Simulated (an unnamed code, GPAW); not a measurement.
## Accuracy in the optics of Sn2SO (model structure)

Aim: to see which settings the spectrum of Sn2SO (model structure) depends on. The cell was made here by substitution or stacking, whether or not such a phase is known. It was built so: 1 of the 2 S atoms of the cell replaced by O in the Cmcm structure of SnS. The cell is first relaxed with the unnamed code.

Program: GPAW 26.7.0. Level of theory: DFT, PBE, plane-wave PAW (GPAW data sets), scalar-relativistic, RPA, optical limit. Results are calculated unless marked as measured.

## Step 1: Set-up

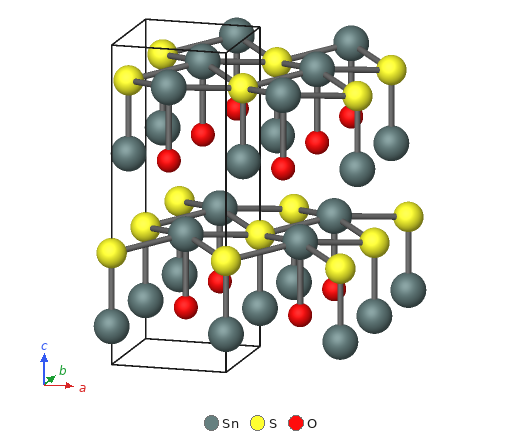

Start, viewed slightly off an axis; tin teal, sulfur yellow, oxygen red. 2×2×1 cells are drawn. This picture shows the conventional cell, with its axes. Some periodic images of atoms are drawn too.

## Step 2: Relaxation

The structure was built or cut out here, so it is relaxed before any spectrum is computed.

This step: DFT, PBE, plane-wave PAW, default files, scalar-relativistic, relaxation (unnamed code).

Contents of input.yaml:

```yaml
crystal:
  lattice:
    - [1.924825, -5.32714344, 0.0]
    - [1.924825, 5.32714344, 0.0]
    - [0.0, 0.0, 3.87656414]
  atoms:
    - { symbol: Sn, position: [0.12, 0.88, 0.75] }
    - { symbol: Sn, position: [0.88, 0.12, 0.25] }
    - { symbol: S, position: [0.651, 0.349, 0.25] }
    - { symbol: O, position: [0.349, 0.651, 0.75] }
kpoints:
  mp_grid: { grid: [6, 6, 6] }
scf:
  occupations: { method: fermi_dirac, width: 0.05 }
hamiltonian:
  xc: pbe
output:
  forces: true
  stress: true
relax:
  f_tol: 0.02
  max_steps: 50
  cell: {}
```

The run is started by

```sh
$ dft run input.yaml --threads 1 --pin off --max-ram 4096MiB --backend cpu --events-out ev --progress --plain --runs-dir out
```

Numbers of over 12 decimals in the logs are rounded to 6 here.

Output:

```text
Engine: dft, aarch64-unknown-linux-gnu
Pseudopotentials: kind: paw
Pseudopotential: Sn, paw, valence charge 14, recommended cutoff 420 eV (normal), Sn.paw
Pseudopotential: S, paw, valence charge 6, recommended cutoff 420 eV (normal), S.paw
Pseudopotential: O, paw, valence charge 6, recommended cutoff 420 eV (normal), O.paw
Functional definition: PBE
  parameter kappa = 0.804
[...]
cell:  # Å, volume = 86.1262 Å³
    - [1.949419, -5.646324, -2.044575310644568e-17]
    - [1.949419, 5.646324, 2.044575310644568e-17]
    - [0, 1.487838166935879e-17, 3.912322]
  atoms:
    - { symbol: Sn, position: [0.143908, 0.856092, 0.750000] }
    - { symbol: Sn, position: [0.877547, 0.122453, 0.25] }
    - { symbol: S, position: [0.648450, 0.351550, 0.25] }
    - { symbol: O, position: [0.330094, 0.669906, 0.750000] }
[key lines of the parts left out:]
SCF converged after 6 iterations
Free energy (F): -13517.817385 eV
Fermi energy:    8.799027 eV
P = ⅓ Tr σ = 0.0170 GPa (0.170 kbar)
```

Elapsed: 86 s, on 1 thread of Arm Neoverse V2, shared host; peak memory 0.38 GiB.

Step by step:

```csv
step,energy less that of the first step (eV),largest force component (eV/Å),pressure (GPa),volume (Å³)
1,0.0000,1.3004,1.49,79.50
2,-0.3728,0.5572,1.08,83.18
3,-0.0966,3.5878,3.34,86.35
4,-0.4082,0.2047,-1.14,86.69
5,-0.4152,0.0528,0.06,85.60
6,-0.4157,0.0058,-0.02,85.54
7,-0.4158,0.0031,0.00,85.51
8*,-0.4270,0.0058,0.17,85.51
9,-0.4267,0.0043,-0.01,86.01
10,-0.4267,0.0029,0.01,86.13
11*,-0.4275,0.0032,0.02,86.13
```

Relaxation steps marked * repeat the geometry before them on a plane-wave basis chosen anew for their cell, so energy and pressure can jump there. Relaxation step 3 was tried and not accepted.

Forces are held to the 4 operations that the run works with; a distortion that breaks them can't arise in this run.

```csv
"conventional cell, symmetrised",before,after,change
a (Å),3.877,3.912,+0.9 %
b (Å),3.850,3.899,+1.3 %
c (Å),10.654,11.293,+6.0 %
volume (Å³/atom),19.87,21.53,+8.3 %
```

The atoms that moved most (Å, as changes of fractional coordinates times the final cell):

```csv
atom,dx,dy,dz,length
Sn1,0.000,-0.270,0.000,0.270
O4,0.000,0.213,0.000,0.213
S3,0.000,0.029,0.000,0.029
Sn2,0.000,0.028,0.000,0.028
```

Final coordinates:

```xyz
4
Lattice="1.9494 -5.6463 0.0000 1.9494 5.6463 0.0000 0.0000 0.0000 3.9123" Properties=species:S:1:pos:R:3 pbc="T T T"
Sn    1.9494    4.0212    2.9342
Sn    1.9494   -4.2635    0.9781
S     1.9494   -1.6764    0.9781
O     1.9494    1.9187    2.9342
```

The relaxation ends with a largest force component of 0.0032 eV/Å and a pressure of 0.02 GPa.

## Step 3: Ground state

The self-consistent density comes first; it also tells whether there is a gap, which decides the occupations and the need for a Drude term.

This step: DFT, PBE, plane-wave PAW (GPAW data sets), scalar-relativistic, ground state (GPAW 26.7.0).

Contents of gs.py:

```python
from ase import Atoms
from ase.dft.bandgap import bandgap
from gpaw import GPAW, PW, FermiDirac

atoms = Atoms(['Sn', 'Sn', 'S', 'O'],
              cell=[[1.94941907, -5.64632390, 0.00000000],
                    [1.94941907, 5.64632390, 0.00000000],
                    [0.00000000, 0.00000000, 3.91232150]],
              scaled_positions=[[0.14390811, 0.85609189, 0.75000000],
                                [0.87754745, 0.12245255, 0.25000000],
                                [0.64845033, 0.35154967, 0.25000000],
                                [0.33009411, 0.66990589, 0.75000000]],
              pbc=[True, True, True])
atoms.calc = GPAW(mode=PW(500), xc='PBE', kpts={'size': (6, 6, 6), 'gamma': True},
                  occupations=FermiDirac(0.05), maxiter=150, txt='gs.txt')
print('energy (eV)', atoms.get_potential_energy())
print('Fermi level (eV)', atoms.calc.get_fermi_level())
print('valence electrons', atoms.calc.get_number_of_electrons())
print('gap (eV)', bandgap(atoms.calc, output=None)[0])
print('direct gap (eV)', bandgap(atoms.calc, direct=True, output=None)[0])
atoms.calc.write('gs.gpw')
```

The run is started by

```sh
$ OMP_NUM_THREADS=1 python gs.py
```

Output:

```text
__  _  _
 | _ |_)|_||  |
 |__||  | ||/\| - 26.7.0

Versions:
  Python: 3.12.14
  ASE:    3.29.0
  Numpy:  2.5.5
  Scipy:  1.18.1
  Libxc:  7.0.0

Input parameters:
  mode=PW(ecut=500.0),
  kpts=MonkhorstPack(size=(6, 6, 6), gamma=True),
  maxiter=150,
  occupations=Occupations(name='fermi-dirac', width=0.05, fixmagmom=False),
  xc=XC(name='PBE')

Diagonalizing LCAO Hamiltonian
Converting LCAO to pw mode

[...]
|         24 |        12.213 |     0.000 |
|         25 |        12.571 |     0.000 |

Gap: 0.144 eV
Transition (v -> c):
  (s=0, k=48, n=19, [0.50, 0.00, 0.00]) -> (s=0, k=63, n=20, [0.50, 0.33, 0.50])
Direct/indirect transitions are different
Direct gap: 0.636 eV
Transition at: (s=0, k=3, n=19, [0.00, 0.00, 0.50])

--- standard output ---
energy (eV) -19.353341
Fermi level (eV) 6.200910
valence electrons 40.0
gap (eV) 0.143932
direct gap (eV) 0.636154
[key lines of the parts left out:]
Converged in 10 steps
Free energy:     -19.354390
dipole moment: (0.000005, -4.119060, -1.319198)  # |e|*Ang
```

Read-outs, printed or worked out from the files:

- energy: -19.35 eV
- Fermi energy: 6.201 eV
- electrons: 40

The gap, 0.14 eV, is so small that the occupations stay smeared, and the carriers that the smearing makes get a Drude term.

## Step 4: Bands for the response

At the fixed density, many empty bands are solved on the mesh of the response, since the spectrum sums over them.

This step: DFT, PBE, plane-wave PAW (GPAW data sets), scalar-relativistic, bands at fixed density (GPAW 26.7.0).

Contents of nscf.py:

```python
from ase.dft.bandgap import bandgap
from gpaw import GPAW, FermiDirac

calc = GPAW('gs.gpw').fixed_density(kpts={'size': (10, 10, 8), 'gamma': True}, nbands=67, convergence={'bands': 61},
                                    occupations=FermiDirac(0.05), txt='nscf.txt')
print('gap (eV)', bandgap(calc, output=None)[0])
print('direct gap (eV)', bandgap(calc, direct=True, output=None)[0])
print('top band over the Fermi level (eV)', min(calc.get_eigenvalues(kpt=k)[60] for k in range(len(calc.get_ibz_k_points()))) - calc.get_fermi_level())
calc.write('full.gpw', mode='all')
```

The run is started by

```sh
$ OMP_NUM_THREADS=1 python nscf.py
```

Output:

```text
Diagonalizing LCAO Hamiltonian
Converting LCAO to pw mode
convergence criteria:
- Maximum integral of absolute [eigenst]ate change: 4e-08 eV^2 / valence electron
maximum number of iterations: 150

SCF iterations
|iter     |      energy | eigst |  dens |
|iter:   1||             | +3.49 |       |
|iter:   2||             | +2.25 |       |
|iter:   3||             | +1.14 |       |
[...]
|iter:  14||             | -6.71 |       |
|iter:  15||             | -7.13 |       |
|iter:  16||             | -7.41c|       |
SCF steps: 16
  __  _  _
 | _ |_)|_||  |
 |__||  | ||/\| - 26.7.0

Versions:
  Python: 3.12.14
  ASE:    3.29.0
  Numpy:  2.5.5
  Scipy:  1.18.1
  Libxc:  7.0.0

Input parameters:
  mode=PW(ecut=500.0),
  convergence={'bands': 61},
  gpts=array([32, 32, 21]),
  kpts=MonkhorstPack(size=(10, 10, 8), gamma=True),
  maxiter=150,
  nbands=67,
  occupations=Occupations(name='fermi-dirac', width=0.05, fixmagmom=False),
  parallel={},
  xc=XC(name='PBE')

--- standard output ---
gap (eV) 0.055760
direct gap (eV) 0.540445
top band over the Fermi level (eV) 27.229484
```

## Step 5: Dielectric function, RPA

Transitions between filled and empty bands, summed over the zone, give the optical response, so mesh, band count and broadening shape it.

The induced potential is part of this response.

This step: DFT, PBE, plane-wave PAW (GPAW data sets), scalar-relativistic, RPA, optical limit (GPAW 26.7.0).

Contents of df.py:

```python
from gpaw.response.df import DielectricFunction

df = DielectricFunction('full.gpw', frequencies={'type': 'nonlinear', 'domega0': 0.03, 'omega2': 8},
                        ecut=30,
                        eta=0.05,
                        nbands=61,
                        rate=0.1,
                        txt='df.txt')
for direction in ['x', 'y', 'z']:
    df.get_dielectric_function(xc='RPA', direction=direction, filename=f'df_{direction}.csv')
```

The run is started by

```sh
$ OMP_NUM_THREADS=1 python df.py
```

Output:

```text
Using integrator: PointIntegrator
NonLinearFrequencyDescriptor(from 0.000 to 53.065 eV, 473 points)
Nonperiodic BCs:  [False False False]
Using integrator: PointIntegrator
NonLinearFrequencyDescriptor(from 0.000 to 53.065 eV, 473 points)
Nonperiodic BCs:  [False False False]
Using integrator: PointIntegrator

Calculating chi0 body with:
    Ground state adapter containing:
    Number of spins: 1
    Number of kpoints: 800
    Number of irreducible kpoints: 227
    Number of completely occupied states: 19
    Number of partially occupied states: 21

[...]
Integral kind: spectral function wings

Calculating drude chi0 with:
    Number of frequency points:473
    Plasma frequency decay rate: 0.1 eV

    Ground state adapter containing:
    Number of spins: 1
    Number of kpoints: 800
    Number of irreducible kpoints: 227
    Number of completely occupied states: 19
    Number of partially occupied states: 21

Symmetries of q_c:
    Direct symmetries (Uq -> q): 2
    Indirect symmetries (TUq -> q): 2
In total 4 allowed symmetries.

227 groups of equivalent kpoints. 71.625% reduction.

Integral kind: intraband
Plasma frequency:
[[1.06+0.j 0.  +0.j 0.  -0.j]
 [0.  +0.j 0.57-0.j 0.  +0.j]
 [0.  -0.j 0.  +0.j 0.14+0.j]]
```

Read-outs, printed or worked out from the files:

```
centre of weight of the strongest loss peak in the window : 16.10 eV
```

The Im ε has structure finer than the step of the table below, so its rows give means over 1 eV, whole bins alone (the curve runs from 0.305 to 19.9 eV). Peaks (eV: height): E ∥ x 0.6: 35.2, 1.7: 19.8, 2.7: 21.9, 3.6: 16.3; E ∥ y 0.7: 13.7, 1.7: 11.1, 2.7: 11.7, 2.9: 14.0, 3.4: 16.2, 3.7: 14.0, 4.1: 11.5; E ∥ z 0.8: 37.0, 1.2: 21.6, 1.5: 20.0, 2.5: 31.3, 3.5: 12.9.

Sum at mesh points, not converged in k. Table of Im ε by photon energy; means over each step:

```csv
photon energy (eV),E ∥ x,E ∥ y,E ∥ z
1,11.4,6.76,17.2
2,15.6,7.36,16.6
3,15.3,12.2,16.0
4,10.7,10.4,8.94
5,8.21,7.82,7.03
6,4.00,4.67,4.43
7,2.46,2.84,2.95
8,2.69,2.60,2.70
9,2.19,1.95,1.94
10,1.98,1.90,1.70
11,1.50,1.84,1.28
12,1.30,1.52,1.20
13,0.792,1.05,0.950
14,0.606,0.914,0.612
15,0.463,0.725,0.463
16,0.423,0.574,0.384
17,0.337,0.470,0.321
18,0.326,0.437,0.325
19,0.246,0.423,0.270
```

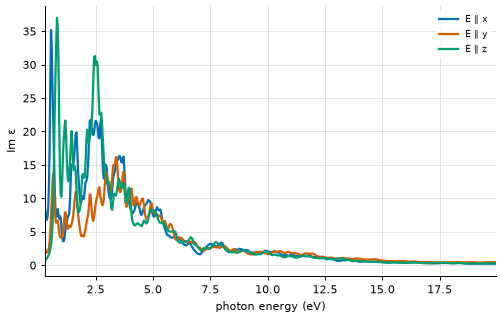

Im ε, plotted against photon energy.

## Step 6: Local-field cutoff, 130 eV

Local fields come from the short-wavelength part of the response; the cutoff sets how many plane waves describe it.

Contents of df.py:

```python
from gpaw.response.df import DielectricFunction

df = DielectricFunction('full.gpw', frequencies={'type': 'nonlinear', 'domega0': 0.03, 'omega2': 8},
                        ecut=130,
                        eta=0.05,
                        nbands=61,
                        rate=0.1,
                        txt='df.txt')
for direction in ['z']:
    df.get_dielectric_function(xc='RPA', direction=direction, filename=f'df_{direction}.csv')
```

The run is started by

```sh
$ OMP_NUM_THREADS=1 python df.py
```

Output:

```text
Using integrator: PointIntegrator
NonLinearFrequencyDescriptor(from 0.000 to 53.065 eV, 473 points)
Nonperiodic BCs:  [False False False]
Using integrator: PointIntegrator
NonLinearFrequencyDescriptor(from 0.000 to 53.065 eV, 473 points)
Nonperiodic BCs:  [False False False]
Using integrator: PointIntegrator

Calculating chi0 body with:
    Ground state adapter containing:
    Number of spins: 1
    Number of kpoints: 800
    Number of irreducible kpoints: 227
    Number of completely occupied states: 19
    Number of partially occupied states: 21

[...]
Integral kind: spectral function wings

Calculating drude chi0 with:
    Number of frequency points:473
    Plasma frequency decay rate: 0.1 eV

    Ground state adapter containing:
    Number of spins: 1
    Number of kpoints: 800
    Number of irreducible kpoints: 227
    Number of completely occupied states: 19
    Number of partially occupied states: 21

Symmetries of q_c:
    Direct symmetries (Uq -> q): 2
    Indirect symmetries (TUq -> q): 2
In total 4 allowed symmetries.

227 groups of equivalent kpoints. 71.625% reduction.

Integral kind: intraband
Plasma frequency:
[[1.06+0.j 0.  +0.j 0.  -0.j]
 [0.  +0.j 0.57-0.j 0.  +0.j]
 [0.  -0.j 0.  +0.j 0.14+0.j]]
```

Read-outs, printed or worked out from the files:

| Property | Result |
| --- | --- |
| centre of weight of the main loss peak, E along z | 15.97 eV |

The Im ε has structure finer than the step of the table below, so its rows give means over 1 eV, whole bins alone (the curve runs from 0.305 to 19.9 eV). Peaks (eV: height): base run 0.8: 37.0, 1.2: 21.6, 1.5: 20.0, 2.5: 31.3, 3.5: 12.9; local-field cutoff, 130 eV 0.8: 36.2, 1.2: 20.7, 1.5: 19.0, 2.5: 29.7, 3.5: 12.8.

The runs together. Table of Im ε by photon energy; means over each step:

```csv
photon energy (eV),base run,"local-field cutoff, 130 eV"
1,17.2,16.7
2,16.6,15.5
3,16.0,15.8
4,8.94,9.24
5,7.03,7.14
6,4.43,4.58
7,2.95,2.99
8,2.70,2.66
9,1.94,1.91
10,1.70,1.68
11,1.28,1.27
12,1.20,1.21
13,0.950,0.961
14,0.612,0.625
15,0.463,0.469
16,0.384,0.385
17,0.321,0.320
18,0.325,0.322
19,0.270,0.268
```

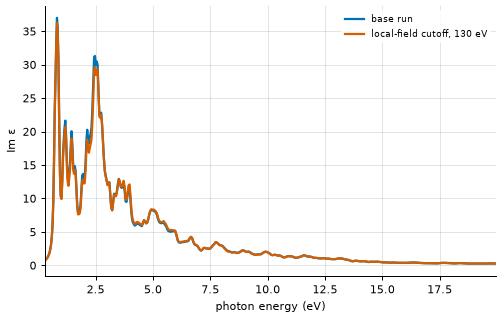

Im ε against photon energy.

(Part 1 of 2 ends here.)

[Machine, clock and banner lines and Python warnings are left out of the logs.]

[Logs are printed without paths, hosts, clocks, repeated set-up lines and the standing remarks that a program may print on its own settings, such as how far it seeks lower states.]

[Hosts, paths, dates, database ids (printed as entryN), source tags and the programs' standing remarks are cut or masked in the printed files.]
